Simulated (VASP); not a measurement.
# Band-edge properties of ZrSe2, part 9 of 10

Wanted: where the band edges of ZrSe2 lie, how heavy the carriers are and how strain moves the gap. The start is a cell from a database of measured crystal structures.

VASP 6.6.1, plane waves and PAW; the level of theory is named at each step.

So far, least gap on mesh and path (eV): step 3 (bands on a dense mesh) 0.299; step 8 (bands on the mesh of the strain series) 0.296; step 10 (bands of the strained cell, strain hydrostatic -0.5 %) 0.231; step 12 (bands of the strained cell, strain hydrostatic 0.5 %) 0.355; step 16 (bands of the strained cell, strain along x 0.5 %) 0.306.

The database entry behind the starting cell differs from later determinations by our own check (c about 0.8 % long), so it need not match the best structure at ambient conditions.

## (20) Bands of the strained cell

Level of this step: PBE; plane waves and PAW (Zr_sv, Se) (VASP).

Input file INCAR:

```
SYSTEM = ZrSe2
PREC = Accurate
ENCUT = 400
EDIFF = 1E-06
NELM = 100
ISMEAR = 0
SIGMA = 0.02
LREAL = .FALSE.
ALGO = Normal
GGA = PE
NBANDS = 25
LASPH = .TRUE.
LORBIT = 11
LWAVE = .FALSE.
LCHARG = .FALSE.
KPAR = 4
ISIF = 2
```

Input file POSCAR:

```
ZrSe2
1.0
    3.7980000000      0.0000000000      0.0000000000
   -1.8990000000      3.3056098200      0.0000000000
    0.0000000000      0.0000000000      6.1920000000
Zr Se
1 2
Direct
    0.0000000000      0.0000000000      0.0000000000
    0.3329518314      0.6659046629      0.2540628663
    0.6670481686      0.3340953371      0.7459371337
```

Input file KPOINTS:

```
Automatic mesh
0
Gamma
8 8 6
0 0 0
```

Input file KPOINTS_OPT:

```
Line mode
16
Line-mode
Reciprocal
  0.00000000   0.00000000   0.00000000 GAMMA
 -0.66501247   0.33250623   0.00000000 X

 -0.66501247   0.33250623   0.00000000 X
 -0.50000000   0.00000000   0.00000000 S

 -0.50000000   0.00000000   0.00000000 S
 -0.50000000   0.00000000   0.50000000 R

 -0.50000000   0.00000000   0.50000000 R
 -0.66501247   0.33250623   0.50000000 A

 -0.66501247   0.33250623   0.50000000 A
  0.00000000   0.00000000   0.50000000 Z

  0.00000000   0.00000000   0.50000000 Z
  0.00000000   0.00000000   0.00000000 GAMMA

  0.00000000   0.00000000   0.00000000 GAMMA
  0.00000000  -0.50000000   0.00000000 Y

  0.00000000  -0.50000000   0.00000000 Y
 -0.33498753  -0.33250623   0.00000000 X1

 -0.33498753  -0.33250623   0.00000000 X1
 -0.33498753  -0.33250623   0.50000000 A1

 -0.33498753  -0.33250623   0.50000000 A1
  0.00000000  -0.50000000   0.50000000 T

  0.00000000  -0.50000000   0.50000000 T
  0.00000000  -0.50000000   0.00000000 Y

  0.00000000   0.00000000   0.50000000 Z
  0.00000000  -0.50000000   0.50000000 T
```

PAW data sets: Zr_sv and Se (PBE family, release 64).

Launch:

```bash
mpirun -np 4 vasp_std
```

The log of the run:

```text
[... set-up lines as in an earlier step ...]
 entering main loop
       N       E                     dE             d eps       ncg     rms          rms(c)
DAV:   1     0.130360873605E+03    0.13036E+03   -0.96403E+03  5716   0.712E+02
DAV:   2    -0.138277737767E+02   -0.14419E+03   -0.13904E+03  7148   0.198E+02
DAV:   3    -0.210922675399E+02   -0.72645E+01   -0.71924E+01  8790   0.390E+01
DAV:   4    -0.212370492716E+02   -0.14478E+00   -0.14457E+00  7491   0.470E+00
[...]
DAV:  11    -0.195735797481E+02    0.11436E-04   -0.35487E-05  7032   0.294E-02    0.248E-02
DAV:  12    -0.195735971863E+02   -0.17438E-04   -0.21870E-05  6137   0.225E-02    0.832E-03
DAV:  13    -0.195735981524E+02   -0.96602E-06   -0.12915E-06  6822   0.502E-03
   1 F= -.19573598E+02 E0= -.19573598E+02  d E =-.870604E-22
 Start KPOINTS_OPT (optional k-point list driver)
k-point batch [1-114\192]
       N       E                     dE             ncg
DAV:   1    -0.107804846151E+05   -0.67449E+05     5788
DAV:   2    -0.266423199342E+05   -0.15862E+05     7053
DAV:   3    -0.274555657913E+05   -0.81325E+03     8848
DAV:   4    -0.274729550711E+05   -0.17389E+02     7587
DAV:   5    -0.274731460962E+05   -0.19103E+00     7742
DAV:   6    -0.274731493976E+05   -0.33015E-02     7744
DAV:   7    -0.274731494934E+05   -0.95770E-04     6852
DAV:   8    -0.274731494964E+05   -0.29594E-05     5172
DAV:   9    -0.274731494966E+05   -0.21633E-06     4743
k-point batch [115-192\192]
       N       E                     dE             ncg
DAV:   1     0.106587250895E+04   -0.59607E+05     3964
DAV:   2    -0.977916848725E+04   -0.10845E+05     4877
DAV:   3    -0.103215566960E+05   -0.54239E+03     6007
DAV:   4    -0.103330164128E+05   -0.11460E+02     5030
DAV:   5    -0.103331750900E+05   -0.15868E+00     5320
DAV:   6    -0.103331768682E+05   -0.17782E-02     5130
DAV:   7    -0.103331769071E+05   -0.38897E-04     4551
DAV:   8    -0.103331769086E+05   -0.15154E-05     3527
DAV:   9    -0.103331769087E+05   -0.12438E-06     3043
```

The job ended after 47 s (4 MPI ranks of Intel Xeon 6975P-C (Granite Rapids), shared host; peak memory 1.3 GiB; 2.4 min of CPU time).

OUTCAR, selected parts (step 20):

```text
  Total        0.1056419     -0.0940955      0.6518012      0.0000000     -0.0050908      0.0000000
  in kB        2.1772559     -1.9392865     13.4334716      0.0000000     -0.1049201      0.0000000
  external PRESSURE =       4.5571470 kB  Pullay stress =       0.0000000 kB

 POSITION                                       TOTAL-FORCE (eV/Angst)
 -----------------------------------------------------------------------------------
      0.00000      0.00000      0.00000         0.000000      0.000000      0.000000
     -0.00000      2.20122      1.57316        -0.000000     -0.000026     -0.000148
      1.89900      1.10439      4.61884         0.000000      0.000026      0.000148
 -----------------------------------------------------------------------------------
    total drift:                                0.000000     -0.000000      0.000000

  FREE ENERGIE OF THE ION-ELECTRON SYSTEM (eV)
  ---------------------------------------------------
  free  energy   TOTEN  =       -19.5735981524 eV

  energy  without entropy=      -19.5735981524  energy(sigma->0) =      -19.57359815

[... 2 parts as in an earlier step ...]

[... 1 further part left out ...]
[key lines of the parts left out:]
E-fermi :   4.3658
```

The electronic bands at the labelled points (eV, zero at the valence-band top; v1 is the highest filled band, c1 the lowest empty one):

| point | v4 | v3 | v2 | v1 | c1 | c2 | c3 | c4 |
| --- | --- | --- | --- | --- | --- | --- | --- | --- |
| Γ | -2.65 | -0.09 | -0.06 | 0.00 | 1.01 | 1.04 | 1.48 | 4.16 |
| X | -3.53 | -2.34 | -2.31 | -1.76 | 1.69 | 2.52 | 2.54 | 3.95 |
| S | -2.68 | -2.48 | -2.18 | -1.39 | 0.50 | 2.47 | 2.82 | 4.71 |
| R | -2.67 | -2.54 | -1.05 | -0.99 | 0.31 | 2.47 | 2.80 | 4.32 |
| A | -3.33 | -2.41 | -2.02 | -2.01 | 1.75 | 2.11 | 2.13 | 4.77 |
| Z | -2.60 | -2.12 | -0.27 | -0.24 | 0.98 | 1.02 | 1.86 | 4.57 |
| Γ | -2.65 | -0.09 | -0.06 | 0.00 | 1.01 | 1.04 | 1.48 | 4.16 |
| Y | -2.67 | -2.44 | -2.20 | -1.35 | 0.50 | 2.46 | 2.81 | 4.70 |
| X1 | -3.53 | -2.34 | -2.31 | -1.76 | 1.69 | 2.52 | 2.54 | 3.95 |
| A1 | -3.33 | -2.41 | -2.02 | -2.01 | 1.75 | 2.11 | 2.13 | 4.77 |
| T | -2.63 | -2.53 | -1.01 | -1.00 | 0.30 | 2.46 | 2.79 | 4.33 |
| Y | -2.67 | -2.44 | -2.20 | -1.35 | 0.50 | 2.46 | 2.81 | 4.70 |
| jump to Z | -2.60 | -2.12 | -0.27 | -0.24 | 0.98 | 1.02 | 1.86 | 4.57 |
| T | -2.63 | -2.53 | -1.01 | -1.00 | 0.30 | 2.46 | 2.79 | 4.33 |

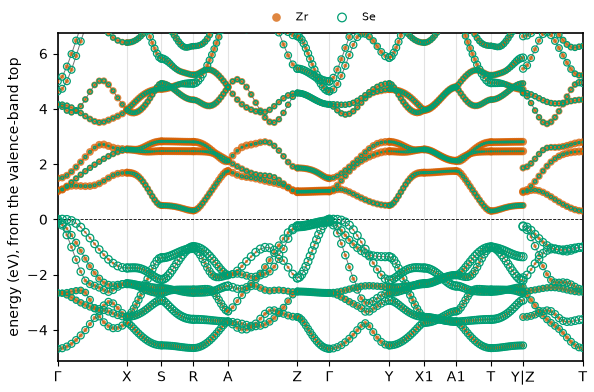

Electronic bands along the path; dots are coloured as in the legend, and their area grows with the weight.

For the least gap on mesh and path, step 8 gave 0.296 eV; this run, with strain along y 0.5 %, gives 0.302 eV.

## (21) Strained cell, atoms relaxed

Edit INCAR of step 20 so:

```diff
@@ -10,3 +10,3 @@
 GGA = PE
-NBANDS = 25
+NBANDS = 18
 LASPH = .TRUE.
@@ -16,2 +16,5 @@
 KPAR = 4
+IBRION = 2
+NSW = 30
 ISIF = 2
+EDIFFG = -0.003
```

Input file POSCAR:

```
ZrSe2
1.0
    3.7980000000      0.0000000000      0.0000000000
   -1.8990000000      3.2891640000      0.0000000000
    0.0000000000      0.0000000000      6.1610400000
Zr Se
1 2
Direct
    0.0000000000      0.0000000000      0.0000000000
    0.3333330000      0.6666670000      0.2546983659
    0.6666670000      0.3333330000      0.7453016341
```

KPOINTS is that of step 20.

Launch:

```bash
mpirun -np 4 vasp_std
```

The log of the run:

```text
[... set-up lines as in an earlier step ...]
 entering main loop
       N       E                     dE             d eps       ncg     rms          rms(c)
DAV:   1     0.142287711588E+03    0.14229E+03   -0.10081E+04  1800   0.989E+02
DAV:   2    -0.130343794221E+02   -0.15532E+03   -0.15296E+03  2356   0.252E+02
DAV:   3    -0.210260282530E+02   -0.79916E+01   -0.79516E+01  2854   0.525E+01
DAV:   4    -0.212023542904E+02   -0.17633E+00   -0.17609E+00  2548   0.686E+00
[...]
DAV:  12    -0.195689413700E+02   -0.10443E-04   -0.25499E-05  1998   0.303E-02    0.895E-03
DAV:  13    -0.195689423886E+02   -0.10186E-05   -0.11912E-06  1912   0.615E-03    0.304E-03
DAV:  14    -0.195689425307E+02   -0.14207E-06   -0.68137E-07  1342   0.444E-03
   1 F= -.19568943E+02 E0= -.19568943E+02  d E =-.195689E+02
[...]
N       E                     dE             d eps       ncg     rms          rms(c)
DAV:   1    -0.195692808648E+02   -0.33848E-03   -0.22054E-02  1824   0.649E-01    0.710E-02
DAV:   2    -0.195693388216E+02   -0.57957E-04   -0.79000E-04  2128   0.132E-01    0.321E-02
DAV:   3    -0.195693371345E+02    0.16872E-05   -0.88980E-06  2646   0.177E-02    0.193E-02
DAV:   4    -0.195693358323E+02    0.13021E-05   -0.37342E-06  1996   0.105E-02    0.204E-03
DAV:   5    -0.195693357659E+02    0.66410E-07   -0.76996E-07  1122   0.507E-03
   2 F= -.19569336E+02 E0= -.19569336E+02  d E =-.393235E-03
 trial-energy change:   -0.000393  1 .order   -0.000394   -0.000524   -0.000264
 step:   2.0123(harm=  2.0123)  dis= 0.00716  next Energy=   -19.569470 (dE=-0.528E-03)
[...]
N       E                     dE             d eps       ncg     rms          rms(c)
DAV:   1    -0.195694131108E+02   -0.77278E-04   -0.22630E-02  1808   0.657E-01    0.727E-02
DAV:   2    -0.195694727348E+02   -0.59624E-04   -0.81182E-04  2130   0.133E-01    0.326E-02
DAV:   3    -0.195694709668E+02    0.17680E-05   -0.91990E-06  2652   0.179E-02    0.195E-02
DAV:   4    -0.195694696374E+02    0.13294E-05   -0.38285E-06  2008   0.106E-02    0.205E-03
DAV:   5    -0.195694695666E+02    0.70847E-07   -0.80385E-07  1120   0.518E-03
   3 F= -.19569470E+02 E0= -.19569470E+02  d E =-.527036E-03
[...]
reached required accuracy - stopping structural energy minimisation
```

Wall time 19 s (4 MPI ranks); peak memory 0.75 GiB; 58 s of CPU time.

Parts of OUTCAR (step 21):

```text
  Total        0.1747447      0.1747447      0.7469801     -0.0000000      0.0000000     -0.0000000
  in kB        3.6376434      3.6376423     15.5498113     -0.0000000      0.0000000     -0.0000000
  external PRESSURE =       7.6083657 kB  Pullay stress =       0.0000000 kB

 POSITION                                       TOTAL-FORCE (eV/Angst)
 -----------------------------------------------------------------------------------
      0.00000      0.00000      0.00000        -0.000000      0.000000     -0.000000
     -0.00000      2.19278      1.57636        -0.000000      0.000000      0.000227
      1.89900      1.09639      4.58468         0.000000      0.000000     -0.000227
 -----------------------------------------------------------------------------------
    total drift:                                0.000000     -0.000000      0.000000

  FREE ENERGIE OF THE ION-ELECTRON SYSTEM (eV)
  ---------------------------------------------------
  free  energy   TOTEN  =       -19.5694695666 eV

  energy  without entropy=      -19.5694695666  energy(sigma->0) =      -19.56946957

[... 2 parts as in an earlier step ...]

[... 2 further parts left out ...]
[key lines of the parts left out:]
E-fermi :   4.5443
```

## (22) Bands of the strained cell

Edit INCAR of step 21 so:

```diff
@@ -10,3 +10,3 @@
 GGA = PE
-NBANDS = 18
+NBANDS = 25
 LASPH = .TRUE.
@@ -16,5 +16,2 @@
 KPAR = 4
-IBRION = 2
-NSW = 30
 ISIF = 2
-EDIFFG = -0.003
```

Input file POSCAR:

```
ZrSe2
1.0
    3.7980000000      0.0000000000      0.0000000000
   -1.8990000000      3.2891640000      0.0000000000
    0.0000000000      0.0000000000      6.1610400000
Zr Se
1 2
Direct
    0.0000000000      0.0000000000      0.0000000000
    0.3333330000      0.6666670000      0.2558600937
    0.6666670000      0.3333330000      0.7441399063
```

KPOINTS is that of step 21.

Input file KPOINTS_OPT:

```
Line mode
16
Line-mode
Reciprocal
  0.00000000   0.00000000   0.00000000 GAMMA
  0.50000000   0.00000000   0.00000000 M

  0.50000000   0.00000000   0.00000000 M
  0.33333333   0.33333333   0.00000000 K

  0.33333333   0.33333333   0.00000000 K
  0.00000000   0.00000000   0.00000000 GAMMA

  0.00000000   0.00000000   0.00000000 GAMMA
  0.00000000   0.00000000   0.50000000 A

  0.00000000   0.00000000   0.50000000 A
  0.50000000   0.00000000   0.50000000 L

  0.50000000   0.00000000   0.50000000 L
  0.33333333   0.33333333   0.50000000 H

  0.33333333   0.33333333   0.50000000 H
  0.00000000   0.00000000   0.50000000 A

  0.50000000   0.00000000   0.50000000 L
  0.50000000   0.00000000   0.00000000 M

  0.33333333   0.33333333   0.00000000 K
  0.33333333   0.33333333   0.50000000 H
```

Launch:

```bash
mpirun -np 4 vasp_std
```

The log of the run:

```text
[... set-up lines as in an earlier step ...]
 entering main loop
       N       E                     dE             d eps       ncg     rms          rms(c)
DAV:   1     0.130088499502E+03    0.13009E+03   -0.97646E+03  2508   0.715E+02
DAV:   2    -0.136416624291E+02   -0.14373E+03   -0.13848E+03  3107   0.198E+02
DAV:   3    -0.210530072277E+02   -0.74113E+01   -0.73370E+01  3880   0.391E+01
DAV:   4    -0.212122834207E+02   -0.15928E+00   -0.15911E+00  3272   0.481E+00
[...]
DAV:  11    -0.195694511782E+02    0.13062E-04   -0.38820E-05  3095   0.305E-02    0.249E-02
DAV:  12    -0.195694683984E+02   -0.17220E-04   -0.21590E-05  2705   0.226E-02    0.788E-03
DAV:  13    -0.195694692331E+02   -0.83469E-06   -0.11058E-06  3009   0.468E-03
   1 F= -.19569469E+02 E0= -.19569469E+02  d E =-.116666E-19
 Start KPOINTS_OPT (optional k-point list driver)
k-point batch [1-50\144]
       N       E                     dE             ncg
DAV:   1    -0.449742673735E+04   -0.28089E+05     2532
DAV:   2    -0.115736097520E+05   -0.70762E+04     3085
DAV:   3    -0.119334877939E+05   -0.35988E+03     3908
DAV:   4    -0.119409639262E+05   -0.74761E+01     3256
DAV:   5    -0.119410611161E+05   -0.97190E-01     3342
DAV:   6    -0.119410631172E+05   -0.20011E-02     3366
DAV:   7    -0.119410631684E+05   -0.51180E-04     2954
DAV:   8    -0.119410631706E+05   -0.21356E-05     2237
DAV:   9    -0.119410631707E+05   -0.14041E-06     2013
[...]
k-point batch [101-144\144]
       N       E                     dE             ncg
DAV:   1     0.451181694876E+03   -0.31776E+05     2216
DAV:   2    -0.573844196218E+04   -0.61896E+04     2732
DAV:   3    -0.604497927601E+04   -0.30654E+03     3532
DAV:   4    -0.605114247584E+04   -0.61632E+01     2756
DAV:   5    -0.605123023174E+04   -0.87756E-01     3047
DAV:   6    -0.605123161765E+04   -0.13859E-02     2835
DAV:   7    -0.605123166694E+04   -0.49290E-04     2628
DAV:   8    -0.605123166893E+04   -0.19940E-05     1921
DAV:   9    -0.605123166904E+04   -0.10337E-06     1633
```

Wall time 29 s (4 MPI ranks); peak memory 0.93 GiB.

Parts of OUTCAR (step 22):

```text
  Total        0.1751915      0.1751915      0.7465221     -0.0000000     -0.0000000      0.0000000
  in kB        3.6469442      3.6469431     15.5402764     -0.0000000     -0.0000000      0.0000000
  external PRESSURE =       7.6113879 kB  Pullay stress =       0.0000000 kB

 POSITION                                       TOTAL-FORCE (eV/Angst)
 -----------------------------------------------------------------------------------
      0.00000      0.00000      0.00000        -0.000000      0.000000      0.000000
     -0.00000      2.19278      1.57636         0.000000     -0.000000      0.000363
      1.89900      1.09639      4.58468         0.000000      0.000000     -0.000363
 -----------------------------------------------------------------------------------
    total drift:                               -0.000000     -0.000000      0.000000

  FREE ENERGIE OF THE ION-ELECTRON SYSTEM (eV)
  ---------------------------------------------------
  free  energy   TOTEN  =       -19.5694692331 eV

  energy  without entropy=      -19.5694692331  energy(sigma->0) =      -19.56946923

[... 2 parts as in an earlier step ...]

[... 1 further part left out ...]
[key lines of the parts left out:]
E-fermi :   4.4841
```

The run ends at a pressure of 0.76 GPa, with forces up to 3.6e-4 eV/Å.

## (23) Strained cell, atoms relaxed

Edit INCAR of step 22 so:

```diff
@@ -10,3 +10,3 @@
 GGA = PE
-NBANDS = 25
+NBANDS = 18
 LASPH = .TRUE.
@@ -16,2 +16,5 @@
 KPAR = 4
+IBRION = 2
+NSW = 30
 ISIF = 2
+EDIFFG = -0.003
```

Input file POSCAR:

```
ZrSe2
1.0
    3.7980000000      0.0000000000      0.0000000000
   -1.8990000000      3.2891640000      0.0000000000
    0.0000000000      0.0000000000      6.2229600000
Zr Se
1 2
Direct
    0.0000000000      0.0000000000      0.0000000000
    0.3333330000      0.6666670000      0.2546983659
    0.6666670000      0.3333330000      0.7453016341
```

KPOINTS is that of step 22.

Launch:

```bash
mpirun -np 4 vasp_std
```

The log of the run:

```text
[... set-up lines as in an earlier step ...]
 entering main loop
       N       E                     dE             d eps       ncg     rms          rms(c)
DAV:   1     0.144305189095E+03    0.14431E+03   -0.10143E+04  1816   0.992E+02
DAV:   2    -0.131615293703E+02   -0.15747E+03   -0.15443E+03  2352   0.255E+02
DAV:   3    -0.210134858002E+02   -0.78520E+01   -0.78209E+01  2888   0.523E+01
DAV:   4    -0.212313113836E+02   -0.21783E+00   -0.21757E+00  2546   0.694E+00
[...]
DAV:  12    -0.195761380983E+02   -0.10011E-04   -0.23767E-05  2014   0.288E-02    0.884E-03
DAV:  13    -0.195761395094E+02   -0.14111E-05   -0.21422E-06  2186   0.855E-03    0.255E-03
DAV:  14    -0.195761394473E+02    0.62138E-07   -0.38963E-07  1198   0.334E-03
   1 F= -.19576139E+02 E0= -.19576139E+02  d E =-.195761E+02
[...]
N       E                     dE             d eps       ncg     rms          rms(c)
DAV:   1    -0.195764340144E+02   -0.29451E-03   -0.19258E-02  1842   0.606E-01    0.669E-02
DAV:   2    -0.195764868592E+02   -0.52845E-04   -0.69402E-04  2118   0.123E-01    0.297E-02
DAV:   3    -0.195764870283E+02   -0.16911E-06   -0.77552E-06  2648   0.165E-02
   2 F= -.19576487E+02 E0= -.19576487E+02  d E =-.347581E-03
 trial-energy change:   -0.000348  1 .order   -0.000346   -0.000458   -0.000234
 step:   2.0455(harm=  2.0455)  dis= 0.00680  next Energy=   -19.576608 (dE=-0.469E-03)
[...]
N       E                     dE             d eps       ncg     rms          rms(c)
DAV:   1    -0.195765569085E+02   -0.70049E-04   -0.20686E-02  1828   0.627E-01    0.691E-02
DAV:   2    -0.195766121717E+02   -0.55263E-04   -0.73443E-04  2124   0.127E-01    0.308E-02
DAV:   3    -0.195766126732E+02   -0.50143E-06   -0.80324E-06  2634   0.169E-02
   3 F= -.19576613E+02 E0= -.19576613E+02  d E =-.473226E-03
[...]
reached required accuracy - stopping structural energy minimisation
```

The job ended after 16 s (4 MPI ranks; peak memory 0.8 GiB; 50 s of CPU time).

Parts of OUTCAR (step 23):

```text
  Total        0.1396740      0.1396739      0.6003555     -0.0000000     -0.0000000      0.0000000
  in kB        2.8786483      2.8786475     12.3731865     -0.0000000     -0.0000000      0.0000000
  external PRESSURE =       6.0434941 kB  Pullay stress =       0.0000000 kB

 POSITION                                       TOTAL-FORCE (eV/Angst)
 -----------------------------------------------------------------------------------
      0.00000      0.00000      0.00000         0.000000      0.000000      0.000000
     -0.00000      2.19278      1.57818        -0.000000      0.000000     -0.000057
      1.89900      1.09639      4.64478         0.000000     -0.000000      0.000057
 -----------------------------------------------------------------------------------
    total drift:                               -0.000000      0.000000      0.000000

  FREE ENERGIE OF THE ION-ELECTRON SYSTEM (eV)
  ---------------------------------------------------
  free  energy   TOTEN  =       -19.5766126732 eV

  energy  without entropy=      -19.5766126732  energy(sigma->0) =      -19.57661267

[... 2 parts as in an earlier step ...]

[... 2 further parts left out ...]
[key lines of the parts left out:]
E-fermi :   4.4367
```

(Continued in part 10 of 10.)

[Lines on the potential files, build, host, timing and source positions are cut from VASP's logs without a mark.]

[Logs are printed without paths, hosts, clocks, repeated set-up lines and the standing remarks that a program may print on its own settings, such as how far it seeks lower states.]

[Hosts, paths, dates, database ids (printed as entryN), source tags and the programs' standing remarks are cut or masked in the printed files.]

[In band tables of VASP the shares of atoms and orbitals are scaled to a sum of 1 inside the atoms' spheres.]
